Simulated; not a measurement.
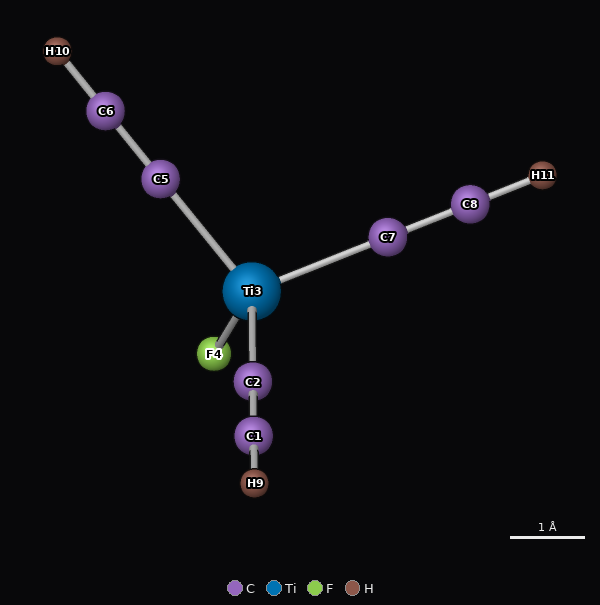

Figure 1. The starting structure (ball-and-stick view, seen at a tilt; atoms are numbered from 1 in the order of the input). Sticks mark near contacts. Bond lengths as drawn: C–C 1.22 Å, C–H 1.07 Å, C–Ti 2.01 Å and F–Ti 1.74 Å.

# Molecular dynamics of C₆H₃FTi (part 1 of 3)

The run: molecular dynamics of C₆H₃FTi, SMILES C#[C][Ti]([F])([C]#C)[C]#C. Method and program: RKS revPBE-d3bj/6-31G*.

The geometry comes from this level: PBE0-D4/def2-TZVP. Figures and captions count atoms from 1; the log counts them from 0 in places.

The program's output:
```
Functional definition: revPBE
  name "revPBE"
  cite "Zhang & Yang, Phys. Rev. Lett. 80, 890 (1998) doi:10.1103/PhysRevLett.80.890"
  cite "Perdew, Burke & Ernzerhof, Phys. Rev. Lett. 77, 3865 (1996) doi:10.1103/PhysRevLett.77.3865"
  parameter kappa = 1.245
  parameter beta = 0.06672455060314922
  exchange = pbe_x(kappa = kappa, mu = beta*pi^2/3)
  correlation = pbe_c(beta = beta)
1628 factors; their error is unknown
mean field evaluation 1: about -32073.4834 eV, gradient 8.6e1 eV
mean field evaluation 2: about -31478.4182 eV, gradient 5.0e2 eV
mean field evaluation 4: about -32056.5500 eV, gradient 1.3e2 eV
mean field evaluation 8: about -32092.5002 eV, gradient 2.1e-1 eV
mean field -32092.50036091 eV, -1179.3776351853 hartree, gradient 9.3e-6 eV, S^2 0.000000; 0 other end points of the search recorded, 0 dependent functions left out
the calculation of the forces begins
reference -32092.50044922 eV, -1179.3776384309 hartree; 35, 35 occupied and 112, 112 virtual orbitals, 1628 factors
md step     0: t =     0.00 fs  T =   700.0 K  F+E_penalty+E_count = -32093.14240364 eV  E_kin = 0.814338 eV  conserved = -32092.32806564 eV  (51 SCF iters)
these checks for a lower state are left out or cut short: starts, cluster_reference, orbital_swaps, neighbouring_geometries, increment
1628 factors; their error is unknown
mean field evaluation 16: about -32092.3165 eV, gradient 2.2e-4 eV
mean field -32092.31646936 eV, -1179.3708772956 hartree, gradient 1.3e-5 eV, S^2 0.000000; 0 other end points of the search recorded, 0 dependent functions left out
the calculation of the forces begins
reference -32092.31655781 eV, -1179.3708805461 hartree; 35, 35 occupied and 112, 112 virtual orbitals, 1628 factors
md step     1: t =     2.00 fs  T =   600.5 K  F+E_penalty+E_count = -32092.95796460 eV  E_kin = 0.698609 eV  conserved = -32092.25936544 eV  (37 SCF iters, 5 dispersion substeps)
[... from here on the SCF iterations and repeated set-up lines of each step are left out, up to the last step ...]
md step     2: t =     4.00 fs  T =   590.1 K  F+E_penalty+E_count = -32092.97130610 eV  E_kin = 0.686474 eV  conserved = -32092.28492190 eV  (36 SCF iters, 5 dispersion substeps)
md step     3: t =     6.00 fs  T =   516.9 K  F+E_penalty+E_count = -32092.90659073 eV  E_kin = 0.601301 eV  conserved = -32092.30553841 eV  (37 SCF iters, 5 dispersion substeps)
md step     4: t =     8.00 fs  T =   404.8 K  F+E_penalty+E_count = -32092.70854620 eV  E_kin = 0.470911 eV  conserved = -32092.23812861 eV  (36 SCF iters, 5 dispersion substeps)
md step     5: t =    10.00 fs  T =   453.0 K  F+E_penalty+E_count = -32092.81744997 eV  E_kin = 0.527018 eV  conserved = -32092.29131752 eV  (38 SCF iters, 5 dispersion substeps)
md step     6: t =    12.00 fs  T =   327.1 K  F+E_penalty+E_count = -32092.61531595 eV  E_kin = 0.380484 eV  conserved = -32092.23620528 eV  (38 SCF iters, 5 dispersion substeps)
md step     7: t =    14.00 fs  T =   418.1 K  F+E_penalty+E_count = -32092.77603667 eV  E_kin = 0.486420 eV  conserved = -32092.29163958 eV  (37 SCF iters, 5 dispersion substeps)
md step     8: t =    16.00 fs  T =   338.6 K  F+E_penalty+E_count = -32092.60568957 eV  E_kin = 0.393879 eV  conserved = -32092.21463893 eV  (36 SCF iters, 5 dispersion substeps)
md step     9: t =    18.00 fs  T =   460.1 K  F+E_penalty+E_count = -32092.86563369 eV  E_kin = 0.535199 eV  conserved = -32092.33430502 eV  (37 SCF iters, 5 dispersion substeps)
md step    10: t =    20.00 fs  T =   418.7 K  F+E_penalty+E_count = -32092.75248613 eV  E_kin = 0.487052 eV  conserved = -32092.27059910 eV  (37 SCF iters, 5 dispersion substeps)
md step    11: t =    22.00 fs  T =   454.9 K  F+E_penalty+E_count = -32092.80607159 eV  E_kin = 0.529155 eV  conserved = -32092.28353445 eV  (38 SCF iters, 5 dispersion substeps)
md step    12: t =    24.00 fs  T =   518.6 K  F+E_penalty+E_count = -32092.91758550 eV  E_kin = 0.603305 eV  conserved = -32092.32268204 eV  (38 SCF iters, 5 dispersion substeps)
md step    13: t =    26.00 fs  T =   448.1 K  F+E_penalty+E_count = -32092.73800972 eV  E_kin = 0.521248 eV  conserved = -32092.22706578 eV  (38 SCF iters, 5 dispersion substeps)
md step    14: t =    28.00 fs  T =   521.4 K  F+E_penalty+E_count = -32092.90669028 eV  E_kin = 0.606593 eV  conserved = -32092.31247537 eV  (37 SCF iters, 5 dispersion substeps)
md step    15: t =    30.00 fs  T =   366.0 K  F+E_penalty+E_count = -32092.65397938 eV  E_kin = 0.425813 eV  conserved = -32092.24256660 eV  (37 SCF iters, 5 dispersion substeps)
md step    16: t =    32.00 fs  T =   420.7 K  F+E_penalty+E_count = -32092.77323711 eV  E_kin = 0.489454 eV  conserved = -32092.30015613 eV  (37 SCF iters, 5 dispersion substeps)
md step    17: t =    34.00 fs  T =   280.2 K  F+E_penalty+E_count = -32092.56352705 eV  E_kin = 0.325924 eV  conserved = -32092.25587489 eV  (36 SCF iters, 5 dispersion substeps)
md step    18: t =    36.00 fs  T =   265.3 K  F+E_penalty+E_count = -32092.60903146 eV  E_kin = 0.308604 eV  conserved = -32092.32033911 eV  (38 SCF iters, 5 dispersion substeps)
md step    19: t =    38.00 fs  T =   225.9 K  F+E_penalty+E_count = -32092.52498946 eV  E_kin = 0.262802 eV  conserved = -32092.28372564 eV  (37 SCF iters, 5 dispersion substeps)
md step    20: t =    40.00 fs  T =   194.3 K  F+E_penalty+E_count = -32092.47699352 eV  E_kin = 0.226050 eV  conserved = -32092.27401673 eV  (39 SCF iters, 5 dispersion substeps)
md step    21: t =    42.00 fs  T =   303.3 K  F+E_penalty+E_count = -32092.64664869 eV  E_kin = 0.352840 eV  conserved = -32092.31888401 eV  (38 SCF iters, 5 dispersion substeps)
md step    22: t =    44.00 fs  T =   248.4 K  F+E_penalty+E_count = -32092.49501162 eV  E_kin = 0.288922 eV  conserved = -32092.23354207 eV  (38 SCF iters, 5 dispersion substeps)
md step    23: t =    46.00 fs  T =   391.9 K  F+E_penalty+E_count = -32092.76697083 eV  E_kin = 0.455947 eV  conserved = -32092.34145023 eV  (38 SCF iters, 5 dispersion substeps)
md step    24: t =    48.00 fs  T =   365.5 K  F+E_penalty+E_count = -32092.66525286 eV  E_kin = 0.425243 eV  conserved = -32092.27413427 eV  (37 SCF iters, 5 dispersion substeps)
md step    25: t =    50.00 fs  T =   477.0 K  F+E_penalty+E_count = -32092.82963151 eV  E_kin = 0.554947 eV  conserved = -32092.31313666 eV  (37 SCF iters, 5 dispersion substeps)
md step    26: t =    52.00 fs  T =   471.9 K  F+E_penalty+E_count = -32092.81798290 eV  E_kin = 0.549004 eV  conserved = -32092.31248457 eV  (26 SCF iters, 5 dispersion substeps)
md step    27: t =    54.00 fs  T =   453.1 K  F+E_penalty+E_count = -32092.77878056 eV  E_kin = 0.527166 eV  conserved = -32092.30022220 eV  (36 SCF iters, 5 dispersion substeps)
md step    28: t =    56.00 fs  T =   468.0 K  F+E_penalty+E_count = -32092.79770400 eV  E_kin = 0.544387 eV  conserved = -32092.30719050 eV  (37 SCF iters, 5 dispersion substeps)
md step    29: t =    58.00 fs  T =   361.8 K  F+E_penalty+E_count = -32092.63554617 eV  E_kin = 0.420864 eV  conserved = -32092.27346219 eV  (38 SCF iters, 5 dispersion substeps)
md step    30: t =    60.00 fs  T =   427.3 K  F+E_penalty+E_count = -32092.75010022 eV  E_kin = 0.497074 eV  conserved = -32092.31667658 eV  (37 SCF iters, 5 dispersion substeps)
md step    31: t =    62.00 fs  T =   303.6 K  F+E_penalty+E_count = -32092.55648837 eV  E_kin = 0.353167 eV  conserved = -32092.27164664 eV  (37 SCF iters, 5 dispersion substeps)
md step    32: t =    64.00 fs  T =   321.2 K  F+E_penalty+E_count = -32092.65209034 eV  E_kin = 0.373636 eV  conserved = -32092.35096332 eV  (37 SCF iters, 5 dispersion substeps)
md step    33: t =    66.00 fs  T =   275.9 K  F+E_penalty+E_count = -32092.54249083 eV  E_kin = 0.320928 eV  conserved = -32092.29824175 eV  (37 SCF iters, 5 dispersion substeps)
md step    34: t =    68.00 fs  T =   301.4 K  F+E_penalty+E_count = -32092.58340944 eV  E_kin = 0.350668 eV  conserved = -32092.31363511 eV  (37 SCF iters, 5 dispersion substeps)
md step    35: t =    70.00 fs  T =   341.1 K  F+E_penalty+E_count = -32092.64768844 eV  E_kin = 0.396759 eV  conserved = -32092.33670342 eV  (37 SCF iters, 5 dispersion substeps)
md step    36: t =    72.00 fs  T =   323.5 K  F+E_penalty+E_count = -32092.56112453 eV  E_kin = 0.376374 eV  conserved = -32092.27575101 eV  (37 SCF iters, 5 dispersion substeps)
md step    37: t =    74.00 fs  T =   454.2 K  F+E_penalty+E_count = -32092.76267802 eV  E_kin = 0.528412 eV  conserved = -32092.33158977 eV  (36 SCF iters, 5 dispersion substeps)
md step    38: t =    76.00 fs  T =   424.3 K  F+E_penalty+E_count = -32092.67596247 eV  E_kin = 0.493590 eV  conserved = -32092.28700294 eV  (38 SCF iters, 5 dispersion substeps)
md step    39: t =    78.00 fs  T =   527.2 K  F+E_penalty+E_count = -32092.82090222 eV  E_kin = 0.613309 eV  conserved = -32092.32030895 eV  (37 SCF iters, 5 dispersion substeps)
md step    40: t =    80.00 fs  T =   487.9 K  F+E_penalty+E_count = -32092.73947395 eV  E_kin = 0.567605 eV  conserved = -32092.29333881 eV  (37 SCF iters, 5 dispersion substeps)
md step    41: t =    82.00 fs  T =   535.7 K  F+E_penalty+E_count = -32092.85261927 eV  E_kin = 0.623174 eV  conserved = -32092.35986715 eV  (27 SCF iters, 5 dispersion substeps)
md step    42: t =    84.00 fs  T =   461.9 K  F+E_penalty+E_count = -32092.71083211 eV  E_kin = 0.537305 eV  conserved = -32092.31277336 eV  (38 SCF iters, 5 dispersion substeps)
md step    43: t =    86.00 fs  T =   373.3 K  F+E_penalty+E_count = -32092.59581996 eV  E_kin = 0.434230 eV  conserved = -32092.30832918 eV  (37 SCF iters, 5 dispersion substeps)
md step    44: t =    88.00 fs  T =   394.8 K  F+E_penalty+E_count = -32092.65136809 eV  E_kin = 0.459259 eV  conserved = -32092.34586582 eV  (37 SCF iters, 5 dispersion substeps)
md step    45: t =    90.00 fs  T =   284.6 K  F+E_penalty+E_count = -32092.44299852 eV  E_kin = 0.331123 eV  conserved = -32092.27194513 eV  (38 SCF iters, 5 dispersion substeps)
md step    46: t =    92.00 fs  T =   366.8 K  F+E_penalty+E_count = -32092.61907881 eV  E_kin = 0.426737 eV  conserved = -32092.35858866 eV  (38 SCF iters, 5 dispersion substeps)
md step    47: t =    94.00 fs  T =   298.1 K  F+E_penalty+E_count = -32092.47551303 eV  E_kin = 0.346794 eV  conserved = -32092.30136837 eV  (40 SCF iters, 5 dispersion substeps)
md step    48: t =    96.00 fs  T =   365.6 K  F+E_penalty+E_count = -32092.57042383 eV  E_kin = 0.425351 eV  conserved = -32092.32421246 eV  (36 SCF iters, 5 dispersion substeps)
md step    49: t =    98.00 fs  T =   391.7 K  F+E_penalty+E_count = -32092.61085820 eV  E_kin = 0.455641 eV  conserved = -32092.34183976 eV  (38 SCF iters, 5 dispersion substeps)
these checks for a lower state are left out or cut short: starts, cluster_reference, orbital_swaps, neighbouring_geometries, increment
1628 factors; their error is unknown
mean field -32091.98695965 eV, -1179.3587680370 hartree, gradient 1.5e-5 eV, S^2 0.000000; 0 other end points of the search recorded, 0 dependent functions left out
the calculation of the forces begins
reference -32091.98704898 eV, -1179.3587713198 hartree; 35, 35 occupied and 112, 112 virtual orbitals, 1628 factors
1628 factors; their error is unknown
mean field -32091.98695965 eV, -1179.3587680370 hartree, gradient 1.6e-5 eV, S^2 0.000000; 1 other end points of the search recorded, 0 dependent functions left out
the calculation of the forces begins
reference -32091.98704898 eV, -1179.3587713198 hartree; 35, 35 occupied and 112, 112 virtual orbitals, 1628 factors
md step    50: t =   100.00 fs  T =   415.1 K  F+E_penalty+E_count = -32092.61461595 eV  E_kin = 0.482872 eV  conserved = -32092.32638951 eV  (26 SCF iters, 5 dispersion substeps)
```

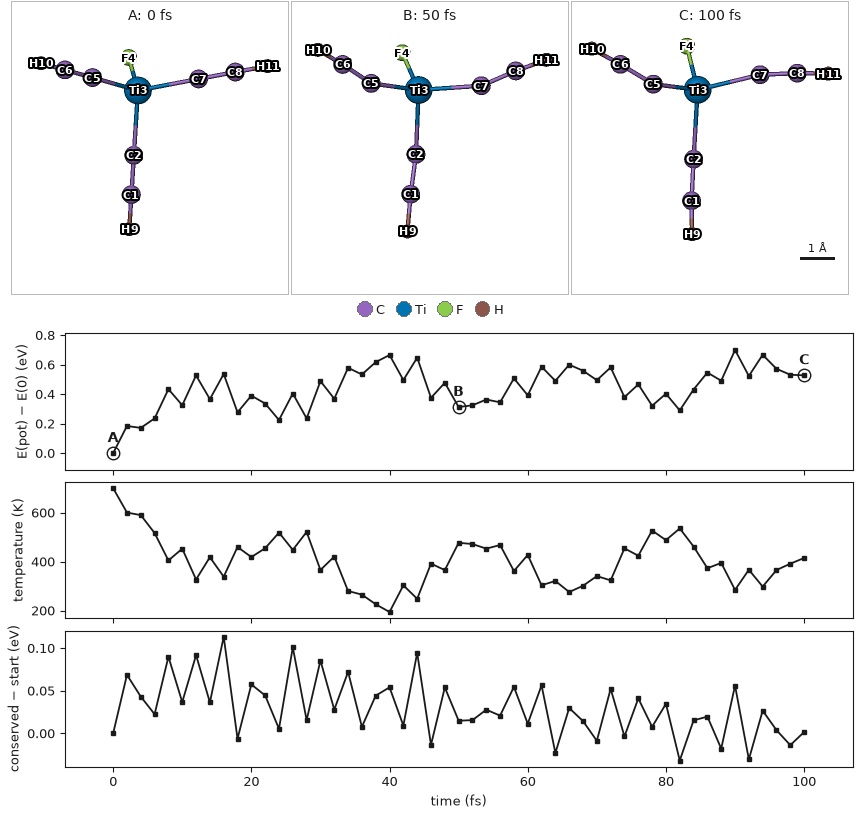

Figure 2. Frames of the molecular dynamics (ball-and-stick, seen at a tilt) above the curves, on which the letters mark them. The trajectory kept here has 51 frames over 100 fs. The temperature starts at 700 K, ranges from 194 to 700 K and averages 396 K over the second half. The potential energy ends 0.528 eV above its first value. The conserved quantity stays within 0.15 eV. After an unweighted best fit of the last frame on the first, the root-mean-square displacement is 0.33 Å, and F4 has moved furthest (0.67 Å).

```
Total energy: -32092.61470528 eV, -1179.3818372634 hartree
Atom 0 at    -0.457985     0.275590     3.118337 Å, force    -1.430053    -0.177517    -4.075933 eV/Å
Atom 1 at    -0.880106     0.210825     1.938997 Å, force     0.562192    -0.013512    -0.804664 eV/Å
Atom 2 at    -0.698465     0.094567    -0.259828 Å, force     0.437195    -0.591985     1.386339 eV/Å
Atom 3 at    -2.084937     0.401244    -1.255876 Å, force    -0.225483     0.138508     0.165241 eV/Å
Atom 4 at     0.706773     1.441679    -0.799234 Å, force    -0.902851    -1.982769     1.172026 eV/Å
Atom 5 at     0.930382     2.434357    -1.472536 Å, force     0.862523     2.187188    -1.443372 eV/Å
Atom 6 at    -0.074117    -1.774767    -0.884232 Å, force    -1.201467     3.203306     0.829697 eV/Å
Atom 7 at     0.381197    -2.886163    -1.047446 Å, force     0.875907    -1.684846    -0.232202 eV/Å
Atom 8 at    -0.087578     0.264711     4.059448 Å, force     0.983858     0.056747     2.916034 eV/Å
Atom 9 at     1.256763     3.302684    -2.046629 Å, force    -0.190847    -0.349273     0.257868 eV/Å
Atom 10 at     0.881486    -3.810362    -1.160260 Å, force     0.229025    -0.785847    -0.171033 eV/Å
Dipole moment:     0.310209     0.043375    -0.066591 e Å
```

Trajectory as extended XYZ (Å, eV, eV/Å), 51 frames, from step=0 to step=50:
```
11
Properties=species:S:1:pos:R:3:forces:R:3 step=0 time_fs=0.0 energy=-32093.14240 temperature=700.0
C    -0.6975    0.2923    2.9422   -0.0075   0.1251   2.0002
C    -0.7003    0.2177    1.7290   -0.0081  -0.1338  -2.1811
Ti   -0.6974    0.0935   -0.2756    0.1109  -0.0156   0.0435
F    -2.2993    0.3186   -0.9056   -0.2883   0.0406  -0.1132
C     0.5488    1.4969   -0.9905   -1.3627  -1.5245   0.7707
C     1.3057    2.3456   -1.4202    1.2385   1.4039  -0.7148
C     0.0203   -1.7096   -0.7930   -0.7880   1.9607   0.5570
C     0.4572   -2.8006   -1.1037    0.7100  -1.8009  -0.5182
H    -0.6906    0.3572    4.0076    0.0080   0.0223   0.3816
H     1.9735    3.0889   -1.7951    0.2435   0.2637  -0.1314
H     0.8447   -3.7576   -1.3743    0.1437  -0.3414  -0.0942
11
Properties=species:S:1:pos:R:3:forces:R:3 step=1 time_fs=2.0 energy=-32092.95797 temperature=600.5
C    -0.6852    0.2860    2.9302   -0.0065   0.4591   3.9157
C    -0.7180    0.2121    1.7040   -0.0101  -0.0512  -0.4530
Ti   -0.7017    0.0914   -0.2682    0.4599  -0.2284  -0.4701
F    -2.2900    0.3305   -0.9104   -0.4925   0.0510  -0.1856
C     0.5469    1.5001   -0.9802   -0.3086  -0.4531   0.2578
C     1.3128    2.3541   -1.4293   -0.4195  -0.3025   0.1491
C     0.0272   -1.7274   -0.7782   -1.3805   3.5465   1.0699
C     0.4647   -2.7975   -1.1049    1.3180  -3.8974  -1.2164
H    -0.6752    0.4085    4.0956    0.0034  -0.3448  -2.7446
H     1.8916    3.1248   -1.8388    0.8104   0.8707  -0.4523
H     0.7747   -3.7909   -1.4162    0.0261   0.3500   0.1294
11
Properties=species:S:1:pos:R:3:forces:R:3 step=2 time_fs=4.0 energy=-32092.97131 temperature=590.1
C    -0.6729    0.2811    2.9308   -0.1366   0.4468   1.1391
C    -0.7358    0.2064    1.6775    0.0965   0.1135   2.6202
Ti   -0.7056    0.0891   -0.2611    0.6943  -0.2951  -1.0328
F    -2.2818    0.3425   -0.9155   -0.6790   0.0610  -0.2541
C     0.5439    1.5018   -0.9691    0.6273   0.5050  -0.2392
C     1.3187    2.3617   -1.4380   -0.6151  -0.0945   0.0307
C     0.0297   -1.7339   -0.7600   -0.8647   2.3862   0.7562
C     0.4763   -2.8070   -1.1101    0.6267  -2.6883  -0.9189
H    -0.6597    0.4466    4.0786    0.0159  -0.4483  -2.4207
H     1.8408    3.1940   -1.8997    0.0628  -0.2976   0.1796
H     0.7056   -3.8108   -1.4530    0.1720   0.3114   0.1399
11
Properties=species:S:1:pos:R:3:forces:R:3 step=3 time_fs=6.0 energy=-32092.90659 temperature=516.9
C    -0.6611    0.2776    2.9351   -0.3889  -0.1299  -4.3101
C    -0.7532    0.2010    1.6595    0.2646   0.2259   5.0015
Ti   -0.7090    0.0866   -0.2549    0.8470  -0.2106  -1.4888
F    -2.2749    0.3546   -0.9212   -0.8056   0.0621  -0.3033
C     0.5430    1.5051   -0.9587    1.2352   1.1211  -0.5906
C     1.3225    2.3690   -1.4466   -0.8373   0.1785  -0.1280
C     0.0293   -1.7326   -0.7394    0.2576  -0.2446  -0.1082
C     0.4900   -2.8251   -1.1182   -0.6750   0.4377   0.1094
H    -0.6436    0.4675    3.9688    0.0847   0.0515   1.1589
H     1.7923    3.2517   -1.9538   -0.3473  -1.2167   0.7151
H     0.6432   -3.8188   -1.4846    0.3650  -0.2750  -0.0558
11
Properties=species:S:1:pos:R:3:forces:R:3 step=4 time_fs=8.0 energy=-32092.70855 temperature=404.8
C    -0.6505    0.2738    2.9255   -0.5406  -0.5880  -6.4071
C    -0.7699    0.1963    1.6575    0.3070   0.1741   4.7861
Ti   -0.7117    0.0840   -0.2499    0.9583  -0.0502  -1.6432
F    -2.2697    0.3668   -0.9274   -0.8327   0.0472  -0.3190
C     0.5460    1.5120   -0.9502    1.4608   1.3192  -0.7424
C     1.3237    2.3768   -1.4555   -1.4358  -0.4460   0.2428
C     0.0298   -1.7322   -0.7191    1.0896  -2.2018  -0.8386
C     0.5015   -2.8419   -1.1259   -1.5213   2.2413   0.7706
H    -0.6242    0.4904    3.9035    0.1812   0.5732   3.6276
H     1.7305    3.2630   -1.9806   -0.0506  -0.8828   0.5411
H     0.5947   -3.8373   -1.5182    0.3842  -0.1860  -0.0179
11
Properties=species:S:1:pos:R:3:forces:R:3 step=5 time_fs=10.0 energy=-32092.81745 temperature=453.0
C    -0.6417    0.2680    2.8953   -0.0779   0.7638   1.8529
C    -0.7855    0.1922    1.6709   -0.0145  -0.0833   1.0837
Ti   -0.7137    0.0813   -0.2462    1.0541   0.0968  -1.4859
F    -2.2662    0.3791   -0.9343   -0.7498   0.0135  -0.2941
C     0.5537    1.5232   -0.9441    1.1538   0.9209  -0.5674
C     1.3203    2.3832   -1.4637   -1.9234  -1.5410   0.9283
C     0.0339   -1.7388   -0.7014    1.3223  -2.7585  -1.1307
C     0.5081   -2.8514   -1.1312   -1.7697   2.1104   0.7393
H    -0.5979    0.5353    3.9770    0.0376  -0.5320  -1.1665
H     1.6668    3.2404   -1.9866    0.6100   0.4520  -0.2544
H     0.5609   -3.8630   -1.5526    0.3575   0.5573   0.2948
11
Properties=species:S:1:pos:R:3:forces:R:3 step=6 time_fs=12.0 energy=-32092.61532 temperature=327.1
C    -0.6330    0.2647    2.8710    0.5510   1.4652   7.2429
C    -0.8012    0.1878    1.6878   -0.5428  -0.3823  -3.1477
Ti   -0.7148    0.0786   -0.2437    1.1393   0.1687  -1.3112
F    -2.2641    0.3915   -0.9419   -0.5821  -0.0357  -0.2315
C     0.5651    1.5373   -0.9399    0.1467  -0.2630   0.0991
C     1.3107    2.3847   -1.4690   -1.2410  -0.8838   0.5559
C     0.0421   -1.7543   -0.6875    1.0194  -2.0453  -0.9570
C     0.5090   -2.8541   -1.1341   -1.5883   1.3354   0.4599
H    -0.5701    0.5598    4.0058   -0.0541  -0.9502  -2.6642
H     1.6264    3.2351   -2.0023    0.7669   0.7834  -0.4674
H     0.5407   -3.8673   -1.5757    0.3851   0.8076   0.4212
```

Cost: the run behind this (11 atoms in its input) took 1.9 min of wall time on 4 threads of Arm Neoverse V1. Launch command: `dft run in.yaml --threads 4 --pin off --events-out ev --progress --plain --max-ram 11315MiB`. The host was shared with other jobs. The program was a development build.
